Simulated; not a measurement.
## ZrC: what the settings do to the optical spectrum

How far do the settings move the optical read-outs of ZrC? The cell comes from an older database entry, whose edges can differ from later determinations, mostly by under a per cent.

Program: an electronic-structure code. Level of theory: DFT, PBE, plane-wave PAW, default files, scalar-relativistic, independent-particle optical response without local fields. Results are calculated unless marked as measured.

The database entry behind the starting cell differs from later determinations by our own check (an axis about 0.7 % long against later determinations), so it need not match the best structure at ambient conditions.

**1. Set-up**

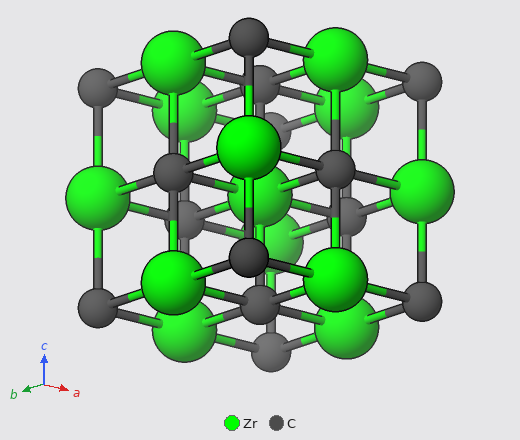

Start, viewed from a free direction; zirconium green, carbon dark grey. This picture shows the conventional cell, with its axes. Some periodic images of atoms are drawn too.

Structure file:

```cif
data_structure
_symmetry_space_group_name_H-M 'Fm-3m'
_symmetry_Int_Tables_number 225
_cell_length_a 4.7300
_cell_length_b 4.7300
_cell_length_c 4.7300
_cell_angle_alpha 90.000
_cell_angle_beta 90.000
_cell_angle_gamma 90.000
_cell_volume 105.82
loop_
_atom_site_label
_atom_site_type_symbol
_atom_site_symmetry_multiplicity
_atom_site_Wyckoff_symbol
_atom_site_fract_x
_atom_site_fract_y
_atom_site_fract_z
_atom_site_occupancy
Zr1 Zr 4 b 0.50000 0.00000 0.00000 1
C1 C 4 a 0.00000 0.00000 0.00000 1
```

**2. Spectrum**

The spectrum is a sum over vertical transitions between filled and empty bands at the fixed density, so many empty bands are needed.

input.yaml reads:

```yaml
crystal:
  lattice:
    - [0.0, 2.365, 2.365]
    - [2.365, 0.0, 2.365]
    - [2.365, 2.365, 0.0]
  atoms:
    - { symbol: Zr, position: [0.5, 0.5, 0.5] }
    - { symbol: C, position: [0.0, 0.0, 0.0] }
kpoints:
  mp_grid: { grid: [11, 11, 11] }
scf:
  occupations: { method: fermi_dirac, width: 0.1 }
hamiltonian:
  xc: pbe
  pseudopotentials: { kind: paw }
output:
  optics:
    e_range: [0, 25]
    de: 0.05
    sigma: 0.2
    drude_damping: 0.1
    nscf_kmesh: { grid: [14, 14, 14] }
    bands: auto
```

Launch:

```bash
> dft run input.yaml --threads 2 --pin off --max-ram 5120MiB --backend cpu --events-out ev --progress --plain --runs-dir out
```

Numbers of over 12 decimals in the logs are rounded to 6 here.

What it wrote:

```text
[...]
Crystal: 2 atoms, lattice volume = 26.456 Å³
Basis set: ecut = 420 eV, 531 PW (Γ)
Bands: 12, of which v1, the nominal top of the filled ones, is band 8 counted from 1 (7 counted from 0)
[...]
Space group: Fm-3m (ITA 225), of the structure as read, at distance tolerance 3.0e-5 Å
k-points: 56 of 1331
[...]
SCF 1 converged in 8 iterations: F = -4436.496453 eV  dr2 = 1.49e-12
[...]
SCF converged after 8 iterations
Free energy (F): -4436.496453 eV
[...]
Fermi energy:    14.565620 eV
[...]
(head of the table of spectra)
# intraband_term = drude
# n_periodic_directions = 3
# eps1_interband_at_0(xx yy zz xy xz yz) = 85.655065 85.655065 85.655065 0.000000 0.000000 0.000000
# eps1_interband_at_0_completed(xx yy zz) = 85.662016 85.662016 85.662016
# k_sum = mesh_cells
# eps2_relative_error = 0.0008
# drude_weight_relative_error = 0.0013
# eps1_interband_at_0_relative_error = 0.0054
# f_sum_interband_n_eff(xx yy zz) = 14.167769 14.167769 14.167769
# f_sum_interband_n_eff_momentum_only(xx yy zz) = 13.525105 13.525105 13.525105
# fermi_ev = 14.558330
# fermi_mp_grid = 14 14 14
# fermi_mp_shift = 0 0 0
# occupation_method = fermi_dirac
# smearing_width_ev = 1e-1
# drude_damping_ev = 1e-1
# drude_plasma_energy_squared_ev2(xx yy zz xy xz yz) = 11.454410 11.454410 11.454410 -0.000000 -0.000000 0.000000
# drude_plasma_energy_ev(xx yy zz) = 3.384437 3.384437 3.384437
# f_sum_intraband_n_eff(xx yy zz) = 0.219777 0.219777 0.219777
# f_sum_n_eff(xx yy zz) = 14.387546 14.387546 14.387546 of n_electrons = 16.000000
```

The job ended after 36 s (2 threads of Arm Neoverse V2, shared host; peak memory 0.75 GiB).

Numbers from this step:

```
main peak of the optical conductivity above 1 eV, first axis : 7.643 eV
centre of weight of the strongest loss peak in the window    : 19.44 eV
Drude plasma energy, first axis                              : 3.384 eV
bands summed                                                 : 41
spectra valid up to                                          : 49.38 eV
program's estimate of the k-sum error in Im epsilon          : 0.08 %
electrons in the f-sum                                       : 14.39
```

The Im ε, any direction has structure finer than the step of the table below, so its rows give means over 1 eV, whole bins alone (the curve runs from 0.3 to 25 eV). Peaks (eV: height): 6.3: 10.3, 7.7: 9.96.

Table of Im ε, any direction by photon energy; means over each step:

```
photon energy (eV)  Im ε, any direction
                 1                 28.0
                 2                 16.1
                 3                 11.7
                 4                 11.1
                 5                 9.46
                 6                 9.51
                 7                 7.23
                 8                 6.74
                 9                 4.90
                10                 5.28
                11                 2.51
                12                 1.53
                13                 1.69
                14                 1.37
                15                 1.17
                16                 1.82
                17                 1.12
                18                0.748
                19                0.440
                20                0.370
                21                0.479
                22                0.428
                23                0.539
                24                0.201
```

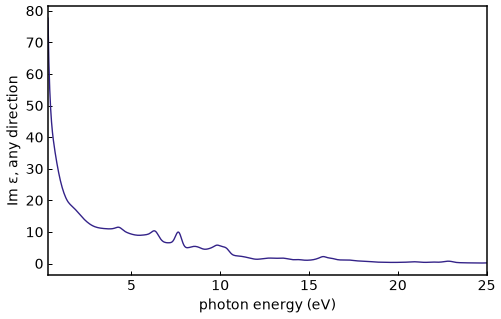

Im ε, any direction against photon energy.

**3. A changed input**

In this try the input is made faulty on purpose, to show what that does.

Changes to input.yaml since step 2:

```diff
@@ -12,2 +12,3 @@
   occupations: { method: fermi_dirac, width: 0.1 }
+  max_iter: 60
 hamiltonian:
@@ -21,3 +22,4 @@
     drude_damping: 0.1
-    nscf_kmesh: { grid: [14, 14, 14] }
+    nscf_kmesh: { grid: [1, 1, 1] }
     bands: auto
+    kdotp_interpolation: "off"
```

What it wrote:

```text
[...]
Crystal: 2 atoms, lattice volume = 26.456 Å³
Basis set: ecut = 420 eV, 531 PW (Γ)
Bands: 12, of which v1, the nominal top of the filled ones, is band 8 counted from 1 (7 counted from 0)
Symmetry: 48 space group operations
[...]
k-points: 56 of 1331
[...]
SCF iter   1: F=—  HF=-4436.496917 eV  |F-HF|=—  |Δ(HF+E_count)|=         —  Δρ=1.58e-3  dr2=7.13e-4  ethr=1.77e-3  ⟨swp⟩=5.0  Hψ=3370  notcnv=0
[...]
SCF iter   8: F=-4436.496453 eV  HF=-4436.496453 eV  |F-HF|=9.09e-13  |Δ(HF+E_count)|=  2.82e-11  Δρ=1.02e-7  dr2=1.49e-12  ethr=1.00e-12  ⟨swp⟩=3.0  Hψ=1590  notcnv=0
SCF 1 converged in 8 iterations: F = -4436.496453 eV  dr2 = 1.49e-12
[...]
NSCF: frozen V_eff on 1 k-points
[...]
output.optics: what the bands over the 36 summed would add to the interband eps1 and eps2 is held between a lower and an upper bound (6 Lanczos steps). eps1_interband and eps2_interband are given on every row as the summed bands alone make them. Along an axis, on a row where the two bounds hold the interband eps1 + i eps2 to 0.5 % of its modulus, its cells (eps1_interband_completed, eps2_interband_completed) are given (a cell that is left empty reads nan in the table and null in the record). The two bounds hold it so along every axis on all 501 rows up to 25.000 eV. The run works to bound the rows up to 37.540 eV and no higher ones: [rest of the remark cut]
SCF converged after 8 iterations
Free energy (F): -4436.496453 eV
[...]
Internal energy: -4436.485068 eV  (E = F + TS)
E sigma→0 (E₀):  -4436.490760 eV
Entropy (-TS):   -0.011385 eV (-5.693 meV/atom)
Fermi energy:    14.565620 eV
[...]
--- Band table (eV; the first three rows and the last of 56) ---
  k-point 0: bands = [... 4 lower, 3.3090, 15.4802, 15.4802, 15.4802, 15.6381, 15.6381, 15.6381, 17.3082]
  k-point 1: bands = [... 4 lower, 3.4903, 14.3326, 14.6003, 14.6003, 15.9606, 15.9606, 16.3711, 18.2439]
  k-point 2: bands = [... 4 lower, 3.9970, 12.9069, 13.5153, 13.5153, 16.4968, 16.4968, 16.8879, 19.8827]
  k-point 55: bands = [... 4 lower, 5.1700, 11.7047, 12.2191, 12.3940, 17.3739, 18.1556, 20.0590, 21.5118]
```

Wall time 2.5 s (2 threads); peak memory 0.27 GiB; 4.3 s of CPU time.

The run finished. A setting was moved off its sound value on purpose, so it serves as a test and not as the result.

The fault put into the input: one k-point with the interpolation off (output.optics.kdotp_interpolation = "off" and output.optics.nscf_kmesh.grid = [1, 1, 1]).

The cure is to go back to the base run's input.

**4. Electronic temperature**

Against step 2, at the same geometry, the smearing width changes.

input.yaml, the sections that differ from step 3:

```yaml
scf:
  occupations: { method: fermi_dirac, width: 0.3 }
output:
  optics:
    e_range: [0, 25]
    de: 0.05
    sigma: 0.2
    drude_damping: 0.1
    nscf_kmesh: { grid: [14, 14, 14] }
    bands: auto
# crystal, kpoints, hamiltonian: as in step 3
```

Wider smearing eases the sum over k-points of a metal but moves the result away from its zero-temperature value.

What it wrote:

```text
[...]
Crystal: 2 atoms, lattice volume = 26.456 Å³
Basis set: ecut = 420 eV, 531 PW (Γ)
Bands: 13, of which v1, the nominal top of the filled ones, is band 8 counted from 1 (7 counted from 0)
[...]
k-points: 56 of 1331
[...]
SCF 1 converged in 8 iterations: F = -4436.546883 eV  dr2 = 7.96e-13
[...]
SCF converged after 8 iterations
Free energy (F): -4436.546883 eV
[...]
Fermi energy:    14.576285 eV
[...]
(head of the table of spectra)
# intraband_term = drude
# n_periodic_directions = 3
[...]
# eps1_interband_at_0_completed(xx yy zz) = 68.052637 68.052637 68.052637
# k_sum = mesh_cells
# eps2_relative_error = 0.0025
# drude_weight_relative_error = 0.0064
# eps1_interband_at_0_relative_error = 0.0037
# f_sum_interband_n_eff(xx yy zz) = 14.129335 14.129335 14.129335
# f_sum_interband_n_eff_momentum_only(xx yy zz) = 13.459606 13.459606 13.459606
# fermi_ev = 14.577129
# fermi_mp_grid = 14 14 14
# fermi_mp_shift = 0 0 0
# occupation_method = fermi_dirac
# smearing_width_ev = 3e-1
# drude_damping_ev = 1e-1
[...]
# drude_plasma_energy_ev(xx yy zz) = 4.310690 4.310690 4.310690
# f_sum_intraband_n_eff(xx yy zz) = 0.356535 0.356535 0.356535
# f_sum_n_eff(xx yy zz) = 14.485871 14.485871 14.485871 of n_electrons = 16.000000
```

It took 21 s on 2 threads; peak memory 0.76 GiB; 41 s of CPU time.

Numbers from this step:

```
main peak of the optical conductivity above 1 eV, first axis : 7.647 eV
centre of weight of the strongest loss peak in the window    : 19.45 eV
Drude plasma energy, first axis                              : 4.311 eV
bands summed                                                 : 44
spectra valid up to                                          : 52.5754 eV
program's estimate of the k-sum error in Im epsilon          : 0.25 %
electrons in the f-sum                                       : 14.49
```

The Fermi-Dirac width of 0.3 eV acts as an electron temperature of 3500 K in the carriers' term.

The Im ε has structure finer than the step of the table below, so its rows give means over 2 eV, whole bins alone (the curve runs from 0.3 to 25 eV). Peaks (eV: height): base run 6.3: 10.3, 7.7: 9.96; electronic temperature 6.3: 10.3, 7.7: 9.92.

The runs together. The Im ε by photon energy; means over each step:

```
photon energy (eV)  base run  electronic temperature
                 2      16.6                    15.1
                 4      10.8                    10.7
                 6      8.86                    8.78
                 8      6.43                    6.41
                10      4.51                    4.53
                12      1.74                    1.72
                14      1.38                    1.38
                16      1.52                    1.52
                18     0.763                   0.772
                20     0.412                   0.408
                22     0.493                   0.494
                24     0.243                   0.250
```

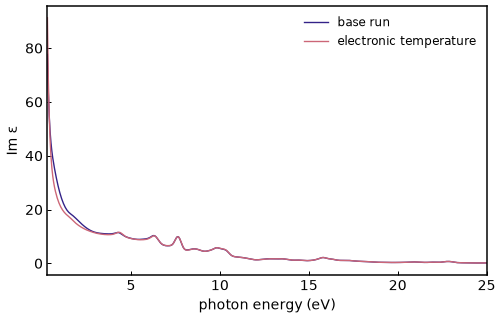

Im ε, plotted against photon energy.

The conductivity's main peak above 1 eV hardly moves (7.643 to 7.647 eV), the Drude plasma energy along the first axis goes from 3.38 to 4.31 eV and the centre of weight of the strongest loss peak stays at 19.4 eV, in 58 % of the base run's time.

**5. Settings drawn wide**

A setting or two is moved away from the usual value to see whether the spectrum cares.

Changes to input.yaml since step 4:

```diff
@@ -11,3 +11,3 @@
 scf:
-  occupations: { method: fermi_dirac, width: 0.3 }
+  occupations: { method: methfessel_paxton, width: 0.05 }
 hamiltonian:
```

What it wrote:

```text
[...]
Crystal: 2 atoms, lattice volume = 26.456 Å³
Basis set: ecut = 420 eV, 531 PW (Γ)
Bands: 12, of which v1, the nominal top of the filled ones, is band 8 counted from 1 (7 counted from 0)
[...]
k-points: 56 of 1331
[...]
SCF 1 converged in 7 iterations: F = -4436.490275 eV  dr2 = 5.09e-13
[...]
SCF converged after 7 iterations
[...]
Free energy (F): -4436.490275 eV
[...]
Fermi energy:    14.600648 eV
[...]
(head of the table of spectra)
# intraband_term = drude
# n_periodic_directions = 3
[...]
# eps1_interband_at_0_completed(xx yy zz) = 98.387000 98.387000 98.387000
# k_sum = mesh_cells
# eps2_relative_error = 0.0008
# drude_weight_relative_error = 0.0125
# eps1_interband_at_0_relative_error = 0.0129
# f_sum_interband_n_eff(xx yy zz) = 14.106821 14.106821 14.106821
# f_sum_interband_n_eff_momentum_only(xx yy zz) = 13.494612 13.494612 13.494612
# fermi_ev = 14.565518
# fermi_mp_grid = 14 14 14
# fermi_mp_shift = 0 0 0
# occupation_method = methfessel_paxton
# smearing_width_ev = 5e-2
# drude_damping_ev = 1e-1
[...]
# drude_plasma_energy_ev(xx yy zz) = 3.123506 3.123506 3.123506
# f_sum_intraband_n_eff(xx yy zz) = 0.187195 0.187195 0.187195
# f_sum_n_eff(xx yy zz) = 14.294016 14.294016 14.294016 of n_electrons = 16.000000
```

Elapsed: 44 s, on 2 threads; peak memory 0.71 GiB.

This step gave:

```
main peak of the optical conductivity above 1 eV, first axis : 7.643 eV
centre of weight of the strongest loss peak in the window    : 19.44 eV
Drude plasma energy, first axis                              : 3.124 eV
bands summed                                                 : 38
spectra valid up to                                          : 47.10 eV
program's estimate of the k-sum error in Im epsilon          : 0.08 %
electrons in the f-sum                                       : 14.29
```

The Im ε has structure finer than the step of the table below, so its rows give means over 1 eV, whole bins alone (the curve runs from 0.3 to 25 eV). Peaks (eV: height): base run 6.3: 10.3, 7.7: 9.96; settings drawn wide 6.3: 10.3, 7.7: 9.96.

The runs together. Table of Im ε by photon energy; means over each step:

```
photon energy (eV)  base run  settings drawn wide
                 1      28.0                 29.4
                 2      16.1                 16.3
                 3      11.7                 11.7
                 4      11.1                 11.2
                 5      9.46                 9.48
                 6      9.51                 9.53
                 7      7.23                 7.22
                 8      6.74                 6.75
                 9      4.90                 4.90
                10      5.28                 5.27
                11      2.51                 2.52
                12      1.53                 1.53
                13      1.69                 1.69
                14      1.37                 1.37
                15      1.17                 1.17
                16      1.82                 1.82
                17      1.12                 1.12
                18     0.748                0.744
                19     0.440                0.440
                20     0.370                0.371
                21     0.479                0.479
                22     0.428                0.429
                23     0.539                0.538
                24     0.201                0.200
```

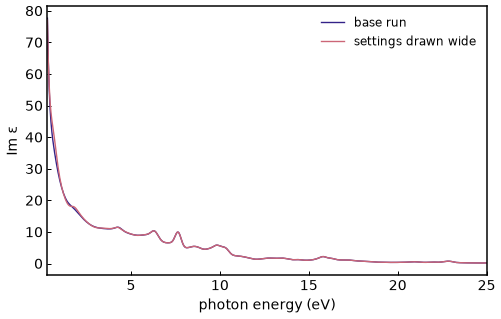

Im ε against photon energy.

The conductivity's main peak above 1 eV stays at 7.64 eV, the Drude plasma energy along the first axis goes from 3.38 to 3.12 eV and the centre of weight of the strongest loss peak stays at 19.4 eV, at about the same cost.

(Part 1 of 2 ends here.)

[Logs are printed without paths, hosts, clocks, repeated set-up lines and the standing remarks that a program may print on its own settings, such as how far it seeks lower states.]

[Hosts, paths, dates, database ids (printed as entryN), source tags and the programs' standing remarks are cut or masked in the printed files.]
